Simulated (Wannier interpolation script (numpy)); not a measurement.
# Anomalous Hall conductivity of Ni

Nickel (Ni), cubic, space group Fm3̄m (No. 225); a = 3.524 Å. The ferromagnetic state has a spin moment of 0.67 μB an atom. The run is a PBE calculation with spin–orbit coupling in Quantum ESPRESSO; Wannier functions (7 × 7 × 7 k-points) carry it to the 154 × 154 × 154 points of the sum, with Fermi occupations at 300 K. Moments lie along a cube edge. Positive values count along the magnetisation (the majority spins point the other way).

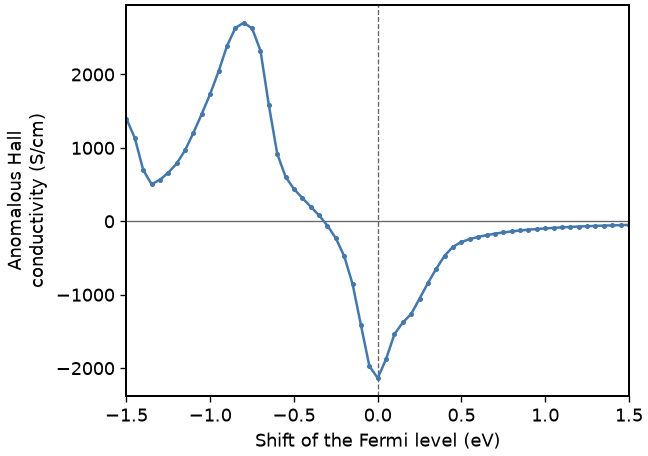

## Questions

1. What anomalous Hall conductivity does the plot give for the neutral crystal?
2. Does the sign change within the plot, and where?
3. Would a small change of filling matter?

## Answers

1. −2140 S/cm.
2. Yes, at about −0.30 eV.
3. Yes: within ±0.1 eV the value runs from −2140 to −1420 S/cm.

The unnamed code, with its own potentials, gives −2210 S/cm for the same cell. Small kinks in the curve can come from the finite mesh. About −650 S/cm is measured for bulk nickel, as quoted by X. Wang and co-workers, arXiv:0708.0858 (2007), who compute −2203 S/cm with moments along a body diagonal. The value here has the measured sign and is 3.3 times the measured size. Part of the excess is put down to the functional, which splits nickel's spin bands too far. Moving along the axis means filling or emptying the same bands, so it only hints at what an alloy would do. The sum holds the intrinsic contribution only, without scattering.

Wall times in the study that this comes from, which may hold more runs than are used here (PBE, spin-orbit, Ni, 1 atom, cutoff 1129.3 eV), on shared hosts:

| program | run | k-mesh | hardware | wall time |
| --- | --- | --- | --- | --- |
| Quantum ESPRESSO's pw.x | SCF | 10×10×10 | 16 MPI ranks of Arm Neoverse N1 | 16 s |
| Quantum ESPRESSO's pw.x | states at fixed density | 7×7×7 | 16 MPI ranks of Arm Neoverse N1 | 47 s |
| Wannier interpolation script | sums over meshes up to 154×154×154 | 7×7×7 | 16 threads of Arm Neoverse N1 | 74 s |

Each time is that of one step. Some steps read the files of earlier runs, which need not all be listed here.
